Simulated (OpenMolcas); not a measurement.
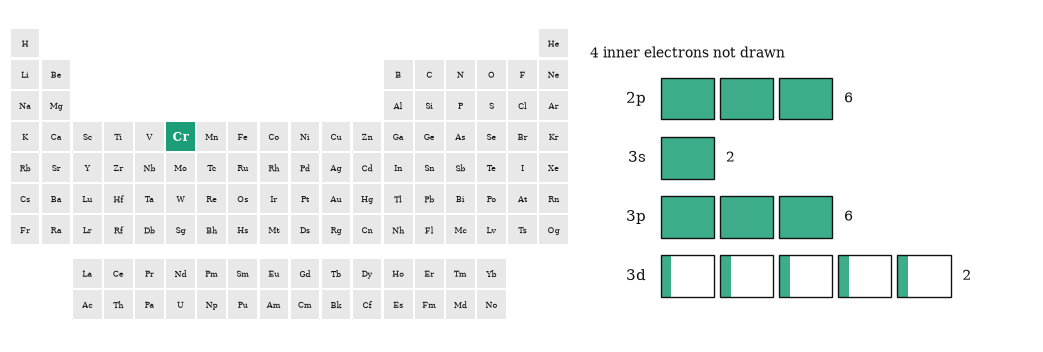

Figure 1. Left, the place of chromium in the periodic table; right, the outer shells of the leading configuration of the lowest level: a box for each of the 2l + 1 orbitals, shaded by the share of the shell that is filled, with the electron count at the right.

## Run report: Cr⁴⁺, multiconfigurational calculation

- system: Cr⁴⁺, among 6 point charges of −2 e at 1.78 Å, tetragonal octahedron (D4h), axial distortion 1.09, whose field is part of the energies.
- method: state-averaged CASSCF, active space 2 electrons in the shell 3d, basis ANO-RCC-VDZP, DKH2 scalar Hamiltonian, spin-orbit coupling by RASSI with atomic mean-field integrals (OpenMolcas)

The input:
```
&GATEWAY
Coord
1

Cr 0.0 0.0 0.0
Basis=ANO-RCC-VDZP
Group=XYZ
NoMove
AngMom=0.0 0.0 0.0
AMFI
XField
3 Angstrom 0
1.780000 0.000000 0.000000 -2.000000
0.000000 1.780000 0.000000 -2.000000
0.000000 0.000000 1.940200 -2.000000
&SEWARD
&RASSCF
FileOrb=start.orb
Symmetry=1
Spin=3
nActEl=2 0 0
Inactive=3 6
Ras2=5 0
CIRoot=10 10 1
SDav=10
CIMx=300
Iter=120 100
PrWF=0.3
OrbListing=Nothing
MaxOrb=0
>>> COPY $Project.JobIph JOB001
&RASSCF
FileOrb=start.orb
Symmetry=1
Spin=1
nActEl=2 0 0
Inactive=3 6
Ras2=5 0
CIRoot=15 15 1
SDav=15
CIMx=300
Iter=120 100
PrWF=0.3
OrbListing=Nothing
MaxOrb=0
>>> COPY $Project.JobIph JOB002
&RASSI
NrOfJobIphs=2 10 15
1 2 3 4 5 6 7 8 9 10
1 2 3 4 5 6 7 8 9 10 11 12 13 14 15
IphNames
JOB001
JOB002
EJob
SpinOrbit
DIPRint=1.0
SOCoupling=1000.0
Subsets=2
Property=9
'ANGMOM' 1 'ANGMOM' 2 'ANGMOM' 3 'MLTPL  1' 1 'MLTPL  1' 2 'MLTPL  1' 3
'AMFI' 1 'AMFI' 2 'AMFI' 3
SOProperty=3
'ANGMOM' 1 'ANGMOM' 2 'ANGMOM' 3
```

The file start.orb holds starting orbitals from an earlier step. A driver script formed the levels outside the program, from RASSI's spin-orbit matrix and the active-space energies, averaged over the components of each term or state.

Hardware: 1 CPU thread, shared host.

Log (extracts):
```
--- SEWARD ---
Basis set label: CR.ANO-RCC...5S4P2D1F.

      Electronic valence basis set:
      ------------------
      Associated Effective Charge  24.000000 au
      Associated Actual Charge     24.000000 au
      Nuclear Model: Point charge

      Shell  nPrim  nBasis  Cartesian Spherical Contaminant
         s      21       5        X
         p      15       4        X
         d      10       2                 X
         f       6       1                 X
                  Relativistic Douglas-Kroll-Hess integrals:
                    - DKH order of Hamiltonian: 2
                    - DKH order of Properties : 0
                  Atomic mean-field integrals
--- RASSCF ---
Wave function specifications:
      -----------------------------

      Number of closed shell electrons          18
      Number of electrons in active shells       2
      Max number of holes in RAS1 space          0
      Max nr of electrons in RAS3 space          0
      Number of inactive orbitals                9
      Number of active orbitals                  5
      Number of secondary orbitals              20
      Spin quantum number                      1.0
      State symmetry                             1
Orbital specifications:
      -----------------------

      Symmetry species                           1   2
                                                ag  au
      Frozen orbitals                            0   0
      Inactive orbitals                          3   6
      Active orbitals                            5   0
      RAS1 orbitals                              0   0
      RAS2 orbitals                              5   0
      RAS3 orbitals                              0   0
      Secondary orbitals                         7  13
      Deleted orbitals                           0   0
      Number of basis functions                 15  19
      Number of CSFs                            10
      Number of root(s) required                10
      Iter CI   SX   CI       RASSCF       Energy    max ROT     max BLB   max BLB  Level Ln srch  Step   QN
          iter iter root      energy       change     param      element    value   shift minimum  type update
 Nr of preliminary CI iterations:   1
      Total energies have been shifted. Add                -1000.00 au
        1   1    7    0   -59.41784029    0.00E+00   3.06E-01*   5  11 2 -6.02E-01*  0.00   0.00    SX    NO
        2   1    7    0   -59.83923395   -4.21E-01*  3.48E-02    6  12 2  1.81E-01*  0.24   0.00    SX    NO
        3   1    6    0   -59.85162238   -1.24E-02*  1.85E-02    5  11 2 -2.02E-02*  0.18   0.00    SX    NO
        4   1    6    0   -59.85233098   -7.09E-04*  4.62E-03    6  12 2  1.03E-02*  0.20   0.00    SX    NO
        5   1    5    0   -59.85239529   -6.43E-05* -1.17E-03    5  11 2 -2.62E-03*  0.19   0.77    QN   YES
        6   1    4    0   -59.85240201   -6.71E-06* -2.80E-04    6   9 1 -5.36E-05   0.19   1.00    QN   YES
        7   1    4    0   -59.85240202   -1.05E-08* -9.54E-05    6   9 1  2.79E-05   0.19   0.68    QN   YES
        8   1    3    0   -59.85240202   -3.43E-09  -5.32E-07    6  12 2  3.41E-06   0.19   1.01    QN   YES
      Convergence after  8 iterations
        9   1    3    0   -59.85240202   -3.18E-12  -5.32E-07    6  12 2  4.68E-07   0.19   1.01    QN   YES
      Natural orbitals and occupation numbers for root  1
      sym 1:   0.093761   0.000000   0.906239   0.906239   0.093761
      Natural orbitals and occupation numbers for root  2
      sym 1:   0.814539   0.814539   0.185461   0.185461  -0.000000
      Natural orbitals and occupation numbers for root  3
      sym 1:   0.814539   0.185461   0.814539   0.185461  -0.000000
::    RASSCF root number  1 Total energy:  -1059.89665052
::    RASSCF root number  2 Total energy:  -1059.89175406
::    RASSCF root number  3 Total energy:  -1059.89175406
::    RASSCF root number  4 Total energy:  -1059.87642742
::    RASSCF root number  5 Total energy:  -1059.87288768
::    RASSCF root number  6 Total energy:  -1059.87288768
::    RASSCF root number  7 Total energy:  -1059.85115260
::    RASSCF root number  8 Total energy:  -1059.79622982
::    RASSCF root number  9 Total energy:  -1059.79622982
::    RASSCF root number 10 Total energy:  -1059.77804657
--- RASSCF ---
Wave function specifications:
      -----------------------------

      Number of closed shell electrons          18
      Number of electrons in active shells       2
      Max number of holes in RAS1 space          0
      Max nr of electrons in RAS3 space          0
      Number of inactive orbitals                9
      Number of active orbitals                  5
      Number of secondary orbitals              20
      Spin quantum number                      0.0
      State symmetry                             1
Orbital specifications:
      -----------------------

      Symmetry species                           1   2
                                                ag  au
      Frozen orbitals                            0   0
      Inactive orbitals                          3   6
      Active orbitals                            5   0
      RAS1 orbitals                              0   0
      RAS2 orbitals                              5   0
      RAS3 orbitals                              0   0
      Secondary orbitals                         7  13
      Deleted orbitals                           0   0
      Number of basis functions                 15  19
      Number of CSFs                            15
      Number of root(s) required                15
      Iter CI   SX   CI       RASSCF       Energy    max ROT     max BLB   max BLB  Level Ln srch  Step   QN
          iter iter root      energy       change     param      element    value   shift minimum  type update
 Nr of preliminary CI iterations:   1
      Total energies have been shifted. Add                -1000.00 au
        1   1    5    0   -59.76766221    0.00E+00  -1.59E-02    4  11 1 -8.00E-03*  0.19   0.00    SX    NO
        2   1    6    0   -59.76827769   -6.15E-04* -2.02E-03    4  12 2 -8.13E-03*  0.17   0.00    SX    NO
        3   1    5    0   -59.76830917   -3.15E-05*  9.84E-04    4  12 2  1.56E-03*  0.18   0.00    SX    NO
        4   1    5    0   -59.76831183   -2.66E-06*  2.58E-04    4  12 2 -6.00E-04*  0.17   0.00    SX    NO
        5   1    4    0   -59.76831208   -2.51E-07*  6.57E-05    4  12 2  1.73E-04*  0.18   0.76    QN   YES
        6   1    3    0   -59.76831211   -2.73E-08* -3.48E-06    3  10 1 -2.01E-06   0.18   1.00    QN   YES
        7   1    3    0   -59.76831211   -1.02E-11  -9.49E-07    3  10 1 -5.76E-07   0.18   0.79    QN   YES
      Convergence after  7 iterations
        8   1    3    0   -59.76831211    9.09E-13  -9.49E-07    3  10 1 -3.53E-08   0.18   0.79    QN   YES
      Natural orbitals and occupation numbers for root  1
      sym 1:   0.243621  -0.000000   0.756379   0.756379   0.243621
      Natural orbitals and occupation numbers for root  2
      sym 1:   0.104663   0.000000   0.895337   0.895337   0.104663
      Natural orbitals and occupation numbers for root  3
      sym 1:   0.000000   0.236364   0.763636   0.236364   0.763636
::    RASSCF root number  1 Total energy:  -1059.81976941
::    RASSCF root number  2 Total energy:  -1059.81548559
::    RASSCF root number  3 Total energy:  -1059.81321517
::    RASSCF root number  4 Total energy:  -1059.81321517
::    RASSCF root number  5 Total energy:  -1059.80595916
::    RASSCF root number  6 Total energy:  -1059.77568122
::    RASSCF root number  7 Total energy:  -1059.77568122
::    RASSCF root number  8 Total energy:  -1059.77488501
::    RASSCF root number  9 Total energy:  -1059.77042949
::    RASSCF root number 10 Total energy:  -1059.76253690
::    RASSCF root number 11 Total energy:  -1059.76253690
::    RASSCF root number 12 Total energy:  -1059.75193886
::    RASSCF root number 13 Total energy:  -1059.74582167
::    RASSCF root number 14 Total energy:  -1059.74167143
::    RASSCF root number 15 Total energy:  -1059.59585439
--- RASSI ---
SPIN-FREE ENERGIES:
  (Shifted by EMIN (a.u.) =      -1059.8966505225)

 SF State       Relative EMIN(au)   Rel lowest level(eV)    D:o, cm**(-1)      L_eff

     1             0.0000000000        0.0000000000              0.0000         3.0
     2             0.0048964668        0.1332396502           1074.6503         3.0
     3             0.0048964668        0.1332396502           1074.6503         3.0
     4             0.0202231032        0.5502986720           4438.4581         3.0
     5             0.0237628440        0.6466199265           5215.3414         3.0
     6             0.0237628440        0.6466199265           5215.3414         3.0
     7             0.0454979266        1.2380616533           9985.6407         3.0
    11             0.0768811079        2.0920415208          16873.4528         2.3
    12             0.0811649338        2.2086103631          17813.6439         2.6
    13             0.0834353573        2.2703917347          18311.9443         2.2
    14             0.0834353573        2.2703917347          18311.9443         2.2
    15             0.0906913602        2.4678376315          19904.4528         2.4
     8             0.1004207014        2.7325864917          22039.7964         1.0
     9             0.1004207014        2.7325864917          22039.7964         1.0
    10             0.1186039524        3.2273779603          26030.5587         1.1
    16             0.1209693046        3.2917424712          26549.6935         4.0
    17             0.1209693046        3.2917424712          26549.6935         4.0
    18             0.1217655098        3.3134083176          26724.4404         3.8
    19             0.1262210298        3.4346491951          27702.3140         3.9
    20             0.1341136274        3.6494177154          29434.5389         3.9
    21             0.1341136274        3.6494177154          29434.5389         3.9
    22             0.1447116583        3.9378048277          31760.5379         3.6
    23             0.1508288556        4.1042622476          33103.1075         4.0
    24             0.1549790936        4.2171959753          34013.9794         3.8
    25             0.3007961312        8.1850797075          66017.1200         0.4
     Dipole printing threshold changed to   1.00000000E+00
Eigenvalues of complex Hamiltonian:
   -----------------------------------
  (Shifted by EMIN (a.u.) =      -1059.8966505225)

 SO State       Relative EMIN(au)   Rel lowest level(eV)    D:o, cm**(-1)     J-value

     1            -0.0008184570        0.0000000000              0.0000         2.7
     2            -0.0004452402        0.0101557465             81.9116         2.8
     3            -0.0004452402        0.0101557465             81.9116         2.8
     4             0.0037834723        0.1252248746           1010.0067         2.0
     5             0.0040932426        0.1336541545           1077.9935         2.3
     6             0.0050704595        0.1602455805           1292.4678         2.7
     7             0.0050704595        0.1602455805           1292.4678         2.7
     8             0.0054250175        0.1698935954           1370.2843         2.5
     9             0.0060733189        0.1875347741           1512.5700         3.0
    10             0.0202310387        0.5727859563           4619.8303         2.6
    11             0.0202310387        0.5727859563           4619.8303         2.6
    12             0.0204340031        0.5783089001           4664.3758         2.8
    13             0.0227468254        0.6412440002           5171.9817         2.2
    14             0.0230856160        0.6504629632           5246.3376         2.5
    15             0.0237259399        0.6678870635           5386.8725         2.5
    16             0.0237259399        0.6678870635           5386.8725         2.5
    17             0.0247152141        0.6948065857           5603.9930         2.2
    18             0.0248092232        0.6973647030           5624.6257         2.3
    19             0.0456624363        1.2648095398          10201.3769         2.6
    20             0.0456624363        1.2648095398          10201.3769         2.6
    21             0.0456712211        1.2650485857          10203.3050         2.9
    22             0.0768557257        2.1136221866          17047.5126         1.4
    23             0.0810099422        2.2266641755          17959.2577         1.9
    24             0.0833306363        2.2898134795          18468.5912         1.9
    25             0.0833306363        2.2898134795          18468.5912         1.9
    26             0.0904529280        2.4836209092          20031.7536         2.2
    27             0.0996766203        2.7346103625          22056.1200         1.0
    28             0.0997251310        2.7359304064          22066.7669         0.9
    29             0.1005180356        2.7575064387          22240.7893         1.3
    30             0.1005180356        2.7575064387          22240.7893         1.3
    31             0.1012794904        2.7782266813          22407.9094         1.0
    32             0.1013427299        2.7799475150          22421.7888         1.0
    33             0.1186822169        3.2517789940          26227.3664         1.4
    34             0.1186822169        3.2517789940          26227.3664         1.4
    35             0.1187213043        3.2528426156          26235.9450         1.7
    36             0.1209965466        3.3147551136          26735.3030         3.7
    37             0.1209965466        3.3147551136          26735.3030         3.7
    38             0.1218236405        3.3372614837          26916.8291         3.3
    39             0.1262841452        3.4586380016          27895.7968         3.8
    40             0.1341512140        3.6727118481          29622.4188         3.1
    41             0.1341512140        3.6727118481          29622.4188         3.1
Weights of the five most important spin-orbit-free states for each spin-orbit state.

 SO State  Total energy (au)           Spin-free states, spin, and weights
 -------------------------------------------------------------------------------------------------------
    1        -0.000818       1 1.0  0.8976    2 1.0  0.0472    3 1.0  0.0472    5 1.0  0.0038    6 1.0  0.0038
    2        -0.000445       1 1.0  0.9330    2 1.0  0.0578    3 1.0  0.0058    6 1.0  0.0025    4 1.0  0.0004
    3        -0.000445       1 1.0  0.9330    3 1.0  0.0578    2 1.0  0.0058    5 1.0  0.0025    4 1.0  0.0004
    4         0.003783       2 1.0  0.4882    3 1.0  0.4882    4 1.0  0.0168    5 1.0  0.0031    6 1.0  0.0031
    5         0.004093       3 1.0  0.4965    2 1.0  0.4965    6 1.0  0.0034    5 1.0  0.0034   11 0.0  0.0002
    6         0.005070       3 1.0  0.9260    1 1.0  0.0638    4 1.0  0.0097    5 1.0  0.0002    7 1.0  0.0001
    7         0.005070       2 1.0  0.9260    1 1.0  0.0638    4 1.0  0.0097    6 1.0  0.0002    7 1.0  0.0001
    8         0.005425       2 1.0  0.4969    3 1.0  0.4969    6 1.0  0.0031    5 1.0  0.0031   23 0.0  0.0000
    9         0.006073       3 1.0  0.4500    2 1.0  0.4500    1 1.0  0.0975    6 1.0  0.0012    5 1.0  0.0012
   10         0.020231       4 1.0  0.9797    2 1.0  0.0051    3 1.0  0.0051    7 1.0  0.0042    6 1.0  0.0027
   11         0.020231       4 1.0  0.9797    3 1.0  0.0051    2 1.0  0.0051    7 1.0  0.0042    5 1.0  0.0027
   12         0.020434       4 1.0  0.9645    6 1.0  0.0108    5 1.0  0.0108    2 1.0  0.0069    3 1.0  0.0069
```

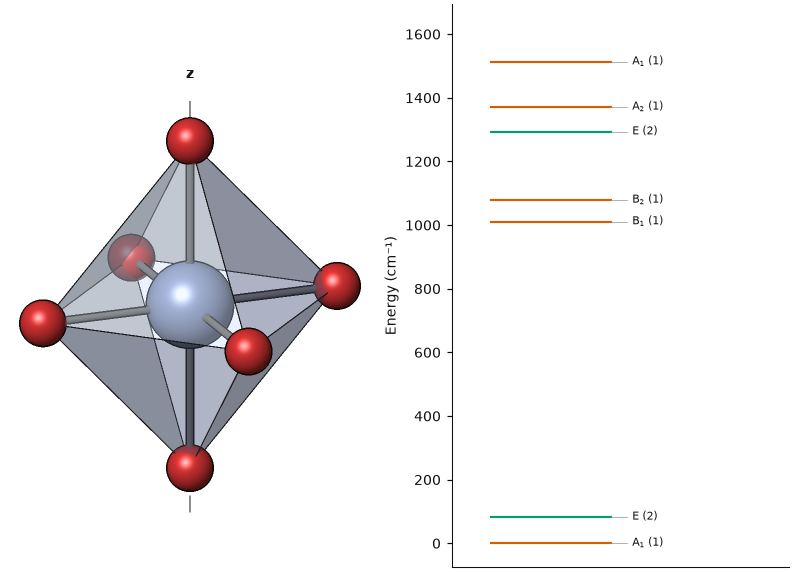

Figure 2. Cr⁴⁺ (3d²) among 6 point charges of −2 e at 1.78 Å, arranged as: tetragonal octahedron (D4h), axial distortion 1.09, with its levels. Labels give the representation in O, Td, D4 or D3 as the site allows (double group for half-integer spin) where it could be assigned and, in brackets, the degeneracy; spin-free states, where drawn, share the zero of the spin-orbit levels. The ground level is A₁, non-degenerate, 100 % from states of spin multiplicity 3. The next level lies at 82 cm⁻¹ (E).

Key numbers:

| quantity | value |
| --- | --- |
| outcome | converged |
| energy of the lowest spin-free term | −1059.89665 hartree |
| energy of the lowest spin-orbit level | −1059.89747 hartree |
| largest spread among components of a term | 0.0 cm⁻¹ |
| wall time | 6.2 s |

Remarks:

Without dynamic correlation the splittings between terms come out too large, often by 20 to 50 %. Limits: point charges lack covalency, field too small at true ligand charges.
